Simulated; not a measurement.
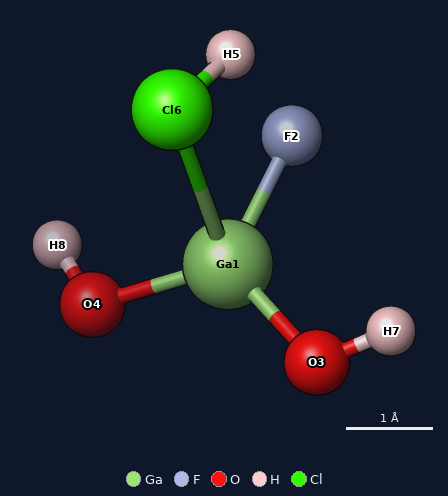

*The starting structure (ball-and-stick view, seen at a tilt; atoms are numbered from 1 in the order of the input). Sticks mark near contacts.*

Bond lengths as drawn: Cl–Ga 2.72 Å, Cl–H 1.29 Å, F–Ga 1.79 Å, Ga–O 1.77 Å and H–O 0.96 Å.

**Nudged elastic band of GaH$_{3}$ClO$_{2}$F**

- system: GaH$_{3}$ClO$_{2}$F
- method: RKS PBE0-D4/cc-pVDZ

Figures and captions count atoms from 1; the log counts them from 0 in places.

## Input
```yaml
crystal:
  periodic: [false, false, false]
  atoms:
    - {symbol: Ga, position_ang: [-0.530048, 0.040242, 0.132873]}
    - {symbol: F, position_ang: [0.337328, 1.583365, -0.100333]}
    - {symbol: O, position_ang: [-1.496870, -0.575965, -1.210418]}
    - {symbol: O, position_ang: [-0.743654, -0.546830, 1.784727]}
    - {symbol: H, position_ang: [2.009296, 0.478433, -0.509856]}
    - {symbol: Cl, position_ang: [1.979983, -0.815365, -0.489949]}
    - {symbol: H, position_ang: [-1.338225, -0.103481, -2.030568]}
    - {symbol: H, position_ang: [-0.217810, -0.060398, 2.423421]}
basis:
  gaussian: {orbitals: cc-pVDZ}
hamiltonian: {xc: pbe0, dispersion: d4}
neb:
  images: 7
  climbing: immediate
  max_iterations: 25
  initial_path: idpp
  final_atoms:
    - {symbol: Ga, position_ang: [-0.327065, -0.347800, 0.084135]}
    - {symbol: F, position_ang: [0.721511, 1.648101, -0.192809]}
    - {symbol: O, position_ang: [-1.544537, -0.296902, -1.193424]}
    - {symbol: O, position_ang: [-0.804563, -0.272590, 1.782172]}
    - {symbol: H, position_ang: [1.527020, 1.205963, -0.389515]}
    - {symbol: Cl, position_ang: [1.684114, -1.071308, -0.410100]}
    - {symbol: H, position_ang: [-1.182360, -0.451012, -2.068398]}
    - {symbol: H, position_ang: [-0.074120, -0.414452, 2.387839]}
```

Command:
```bash
dft run in.yaml --threads 8 --pin off --events-out ev --progress --plain --max-ram 19148MiB
```

## The program's output
```
Functional definition: PBE0
  name "PBE0"
  cite "Adamo & Barone, J. Chem. Phys. 110, 6158 (1999) doi:10.1063/1.478522"
  cite "Perdew, Burke & Ernzerhof, Phys. Rev. Lett. 77, 3865 (1996) doi:10.1103/PhysRevLett.77.3865"
  parent pbe
  parameter a = 0.25
  parameter kappa = 0.804
  parameter beta = 0.06672455060314922
  exchange = (1 - a)*pbe_x(kappa = kappa, mu = beta*pi^2/3) + a*exact_x
  correlation = pbe_c(beta = beta)
1142 factors; integrals over basis functions are off by at most 3.4e-4 eV
mean field evaluation 1: about -71735.3079 eV, gradient 7.5e1 eV
mean field evaluation 2: about -71714.7017 eV, gradient 1.3e2 eV
mean field evaluation 4: about -71744.8474 eV, gradient 7.4e0 eV
mean field evaluation 8: about -71744.9448 eV, gradient 3.9e-2 eV
mean field -71744.94482636 eV, -2636.5780918987 hartree, gradient 4.0e-5 eV, S^2 0.000000; 0 other end points of the search recorded, 0 dependent functions left out
the calculation of the forces begins
reference -71744.94485739 eV, -2636.5780930388 hartree; 38, 38 occupied and 64, 64 virtual orbitals, 1142 factors
1143 factors; integrals over basis functions are off by at most 1.2e-3 eV
mean field evaluation 16: about -71736.1628 eV, gradient 7.2e1 eV
mean field -71745.42140271 eV, -2636.5956057564 hartree, gradient 5.5e-6 eV, S^2 0.000000; 0 other end points of the search recorded, 0 dependent functions left out
[... from here on the field's lines of each further geometry are left out, up to the last ...]
WARN: NEB end point (image 0): max|allowed force component| = 4.079e-1 eV/Å (the criterion of neb.relax_end_points is 1.000e-2). That is over neb.f_tol: it is no minimum, so the barrier can be far off. Relax it first
WARN: NEB end point (image 8): max|allowed force component| = 3.806e-1 eV/Å (the criterion of neb.relax_end_points is 1.000e-2). That is over neb.f_tol: it is no minimum, so the barrier can be far off. Relax it first
NEB iter   1: max|band force component| = 2.549e0 eV/Å  barrier→ = 0.9706 eV  barrier← = 1.4491 eV  CI = image 4  Δτ_max = 0.2000 Å  (240 SCF iters)
NEB iter   2: max|band force component| = 2.187e0 eV/Å  barrier→ = 0.1961 eV  barrier← = 0.6746 eV  CI = image 4  Δτ_max = 0.2000 Å  (202 SCF iters)
NEB iter   3: max|band force component| = 3.178e0 eV/Å  barrier→ = 0.2061 eV  barrier← = 0.6846 eV  CI = image 4  Δτ_max = 0.0982 Å  (197 SCF iters)
NEB iter   4: max|band force component| = 5.255e-1 eV/Å  barrier→ = -0.0327 eV  barrier← = 0.4457 eV  CI = image 3  Δτ_max = 0.0571 Å  (187 SCF iters)
NEB iter   5: max|band force component| = 3.080e-1 eV/Å  barrier→ = -0.0362 eV  barrier← = 0.4423 eV  CI = image 3  Δτ_max = 0.0641 Å  (187 SCF iters)
NEB iter   6: max|band force component| = 3.274e-1 eV/Å  barrier→ = -0.0372 eV  barrier← = 0.4412 eV  CI = image 1  Δτ_max = 0.0320 Å  (186 SCF iters)
NEB iter   7: max|band force component| = 1.361e-1 eV/Å  barrier→ = -0.0332 eV  barrier← = 0.4453 eV  CI = image 1  Δτ_max = 0.0430 Å  (186 SCF iters)
NEB iter   8: max|band force component| = 3.696e-1 eV/Å  barrier→ = -0.0206 eV  barrier← = 0.4579 eV  CI = image 1  Δτ_max = 0.0636 Å  (182 SCF iters)
NEB iter   9: max|band force component| = 3.360e-1 eV/Å  barrier→ = -0.0149 eV  barrier← = 0.4636 eV  CI = image 1  Δτ_max = 0.1284 Å  (191 SCF iters)
NEB iter  10: max|band force component| = 3.841e-1 eV/Å  barrier→ = -0.0294 eV  barrier← = 0.4491 eV  CI = image 1  Δτ_max = 0.0781 Å  (190 SCF iters)
NEB iter  11: max|band force component| = 2.451e-1 eV/Å  barrier→ = -0.0288 eV  barrier← = 0.4497 eV  CI = image 1  Δτ_max = 0.1394 Å  (185 SCF iters)
NEB iter  12: max|band force component| = 2.066e-1 eV/Å  barrier→ = -0.0368 eV  barrier← = 0.4416 eV  CI = image 1  Δτ_max = 0.0389 Å  (186 SCF iters)
NEB iter  13: max|band force component| = 6.807e-1 eV/Å  barrier→ = -0.0383 eV  barrier← = 0.4402 eV  CI = image 2  Δτ_max = 0.0729 Å  (182 SCF iters)
NEB iter  14: max|band force component| = 7.418e-2 eV/Å  barrier→ = -0.0374 eV  barrier← = 0.4411 eV  CI = image 2  Δτ_max = 0.0267 Å  (183 SCF iters)
NEB iter  15: max|band force component| = 5.913e-2 eV/Å  barrier→ = -0.0380 eV  barrier← = 0.4404 eV  CI = image 2  Δτ_max = 0.0229 Å  (177 SCF iters)
the calculation of the forces begins
reference -71745.42885248 eV, -2636.5958795305 hartree; 38, 38 occupied and 64, 64 virtual orbitals, 1143 factors
these checks for a lower state are left out or cut short: stability, starts, cluster_reference, orbital_swaps, neighbouring_geometries, increment
1143 factors; integrals over basis functions are off by at most 1.1e-3 eV
mean field -71745.42851693 eV, -2636.5958671992 hartree, gradient 1.2e-6 eV, S^2 0.000000; 0 other end points of the search recorded, 0 dependent functions left out
the calculation of the forces begins
reference -71745.42854671 eV, -2636.5958682934 hartree; 38, 38 occupied and 64, 64 virtual orbitals, 1143 factors
NEB iter  16: max|band force component| = 2.977e-2 eV/Å  barrier→ = -0.0384 eV  barrier← = 0.4400 eV  CI = image 2  Δτ_max = 0.0000 Å  (1091 SCF iters)
```

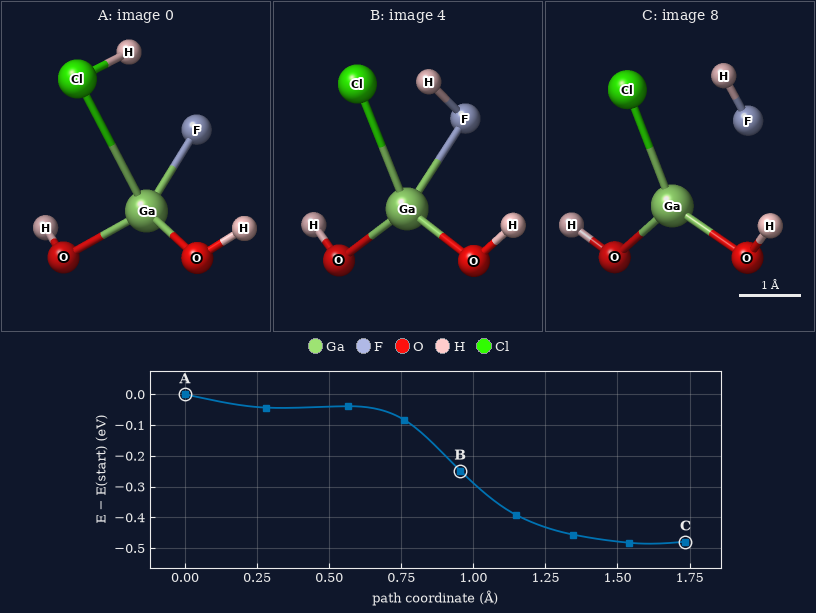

*Images of the last band (counted from 0; ball-and-stick, seen at a tilt) above the energy along the path; the line is a cubic interpolation that uses the forces.*

No image lies above both ends; the end is 0.478 eV below the start. The path is 1.74 Å long. The band converged in 16 iterations. The end points carry forces over 0.1 eV/Å, so they aren't fully relaxed minima and the barriers are approximate.

```
Total energy: -71745.12921821 eV, -2636.5848681740 hartree
Atom 0 at    -0.467878    -0.060159     0.118706 Å, force     0.004998     0.003848    -0.004537 eV/Å
Atom 1 at     0.535956     1.491522    -0.147924 Å, force    -0.003869    -0.006253     0.003028 eV/Å
Atom 2 at    -1.533226    -0.521661    -1.223886 Å, force     0.006198     0.000374    -0.000522 eV/Å
Atom 3 at    -0.769406    -0.493107     1.813407 Å, force     0.006452     0.000141    -0.002372 eV/Å
Atom 4 at     1.614740     0.600959    -0.411740 Å, force     0.008156    -0.011373    -0.004482 eV/Å
Atom 5 at     1.960223    -0.747541    -0.489029 Å, force    -0.014007     0.014090     0.005767 eV/Å
Atom 6 at    -1.231192    -0.157984    -2.066106 Å, force    -0.004531    -0.000423     0.000125 eV/Å
Atom 7 at    -0.109218    -0.112028     2.406468 Å, force    -0.003398    -0.000404     0.002993 eV/Å
Dipole moment:     0.302438     0.216301    -0.077550 e Å
```

## The last band as extended XYZ (Å, eV, eV/Å)
```
8
Properties=species:S:1:pos:R:3:forces:R:3 image=0 energy=-71745.09074
Ga   -0.5300    0.0402    0.1329    0.0131   0.0435  -0.0038
F     0.3373    1.5834   -0.1003    0.2418   0.2258  -0.0629
O    -1.4969   -0.5760   -1.2104   -0.2646  -0.3041  -0.0117
O    -0.7437   -0.5468    1.7847   -0.2261  -0.3024   0.1410
H     2.0093    0.4784   -0.5099   -0.0688   0.4079   0.0133
Cl    1.9800   -0.8154   -0.4899    0.0801  -0.3861  -0.0163
H    -1.3382   -0.1035   -2.0306    0.0634   0.1558  -0.2241
H    -0.2178   -0.0604    2.4234    0.1611   0.1595   0.1646
8
Properties=species:S:1:pos:R:3:forces:R:3 image=1 energy=-71745.13378
Ga   -0.5161    0.0048    0.1296   -0.0052  -0.0150   0.0005
F     0.4550    1.5208   -0.1298    0.0222  -0.0055  -0.0048
O    -1.5232   -0.5642   -1.2181   -0.0033   0.0016   0.0029
O    -0.7631   -0.5345    1.8037   -0.0040   0.0017  -0.0010
H     1.7973    0.5322   -0.4566   -0.0307   0.0146   0.0067
Cl    2.0371   -0.7743   -0.5044    0.0073  -0.0041  -0.0014
H    -1.3054   -0.1139   -2.0441    0.0056   0.0033  -0.0071
H    -0.1816   -0.0710    2.4196    0.0081   0.0034   0.0041
8
Properties=species:S:1:pos:R:3:forces:R:3 image=2 energy=-71745.12919
Ga   -0.4679   -0.0602    0.1187    0.0050   0.0038  -0.0045
F     0.5360    1.4915   -0.1479   -0.0039  -0.0063   0.0030
O    -1.5332   -0.5217   -1.2239    0.0062   0.0004  -0.0005
O    -0.7694   -0.4931    1.8134    0.0065   0.0001  -0.0024
H     1.6147    0.6010   -0.4117    0.0082  -0.0114  -0.0045
Cl    1.9602   -0.7475   -0.4890   -0.0140   0.0141   0.0058
H    -1.2312   -0.1580   -2.0661   -0.0045  -0.0004   0.0001
H    -0.1092   -0.1120    2.4065   -0.0034  -0.0004   0.0030
8
Properties=species:S:1:pos:R:3:forces:R:3 image=3 energy=-71745.17293
Ga   -0.4155   -0.1393    0.1062    0.1604  -0.2270  -0.0401
F     0.6174    1.4746   -0.1681    0.2402  -0.0689  -0.0583
O    -1.5373   -0.5021   -1.2206   -0.0065   0.0585   0.0128
O    -0.7744   -0.4739    1.8120   -0.0115   0.0578  -0.0096
H     1.5226    0.6940   -0.3896   -0.2640   0.2780   0.0622
Cl    1.9120   -0.7675   -0.4766   -0.1535  -0.0527   0.0411
H    -1.2239   -0.1660   -2.0698    0.0150  -0.0231  -0.0122
H    -0.1010   -0.1198    2.4064    0.0198  -0.0226   0.0040
8
Properties=species:S:1:pos:R:3:forces:R:3 image=4 energy=-71745.33865
Ga   -0.3667   -0.2297    0.0947    0.2151  -0.4558  -0.0512
F     0.6715    1.4855   -0.1818    0.2716   0.0492  -0.0683
O    -1.5417   -0.4822   -1.2147    0.0052   0.1132   0.0387
O    -0.7811   -0.4544    1.8084   -0.0137   0.1120  -0.0390
H     1.4626    0.8111   -0.3757   -0.2756   0.5589   0.0643
Cl    1.8638   -0.8209   -0.4637   -0.2553  -0.2649   0.0679
H    -1.2156   -0.1778   -2.0710    0.0253  -0.0565  -0.0083
H    -0.0928   -0.1315    2.4036    0.0273  -0.0561  -0.0041
8
Properties=species:S:1:pos:R:3:forces:R:3 image=5 energy=-71745.48300
Ga   -0.3293   -0.3194    0.0861    0.0832  -0.2313  -0.0188
F     0.6795    1.5289   -0.1841    0.0347   0.1089  -0.0104
O    -1.5446   -0.4579   -1.2051    0.0027   0.0858   0.0316
O    -0.7884   -0.4305    1.8008   -0.0128   0.0850  -0.0313
H     1.4448    0.9378   -0.3728   -0.0238   0.3063   0.0044
Cl    1.8157   -0.8869   -0.4503   -0.1388  -0.2031   0.0372
H    -1.1998   -0.2091   -2.0717    0.0280  -0.0759  -0.0023
H    -0.0778   -0.1629    2.3970    0.0269  -0.0758  -0.0104
8
Properties=species:S:1:pos:R:3:forces:R:3 image=6 energy=-71745.54624
Ga   -0.3185   -0.3599    0.0837   -0.0004  -0.0350   0.0011
F     0.6695    1.5745   -0.1822    0.0002   0.0454  -0.0019
O    -1.5510   -0.4169   -1.1972   -0.0021   0.0490   0.0103
O    -0.7983   -0.3892    1.7959   -0.0071   0.0489  -0.0096
H     1.4542    1.0565   -0.3766    0.0131   0.1132  -0.0027
Cl    1.7776   -0.9482   -0.4391   -0.0402  -0.0756   0.0105
H    -1.1783   -0.2810   -2.0770    0.0179  -0.0729  -0.0044
H    -0.0552   -0.2357    2.3924    0.0187  -0.0730  -0.0033
8
Properties=species:S:1:pos:R:3:forces:R:3 image=7 energy=-71745.57299
Ga   -0.3209   -0.3499    0.0841   -0.0022   0.0047   0.0006
F     0.6515    1.6178   -0.1790    0.0006   0.0178  -0.0006
O    -1.5516   -0.3745   -1.1998   -0.0004   0.0261   0.0003
O    -0.7978   -0.3458    1.7975   -0.0005   0.0262  -0.0008
H     1.4568    1.1516   -0.3776    0.0098   0.0393  -0.0026
Cl    1.7542   -0.9654   -0.4323   -0.0176  -0.0200   0.0047
H    -1.1581   -0.3890   -2.0811    0.0051  -0.0469  -0.0004
H    -0.0342   -0.3449    2.3881    0.0050  -0.0471  -0.0012
8
Properties=species:S:1:pos:R:3:forces:R:3 image=8 energy=-71745.56921
Ga   -0.3146   -0.3595    0.0826    0.1866   0.1389  -0.0483
F     0.6637    1.6733   -0.1831   -0.1819  -0.0042   0.0458
O    -1.5371   -0.3416   -1.1911   -0.3806   0.0579   0.0137
O    -0.7892   -0.3127    1.7825   -0.3420   0.0593   0.1670
H     1.4834    1.2606   -0.3852    0.1464  -0.0807  -0.0361
Cl    1.7188   -1.0097   -0.4225    0.2051  -0.0543  -0.0511
H    -1.1725   -0.4769   -2.0682    0.1329  -0.0604  -0.2454
H    -0.0524   -0.4336    2.3850    0.2334  -0.0565   0.1544
```

## Results in brief

```csv
quantity,value
outcome,converged
"highest image above the start",−0.038 eV
"highest image above the end",0.440 eV
dipole moment (one image of the band),1.82 D
hardware,"8 threads of Intel Xeon, 31 GiB of memory available, shared host"
wall time,92 s (CPU time 9.7 min)
peak memory,0.52 GiB
```
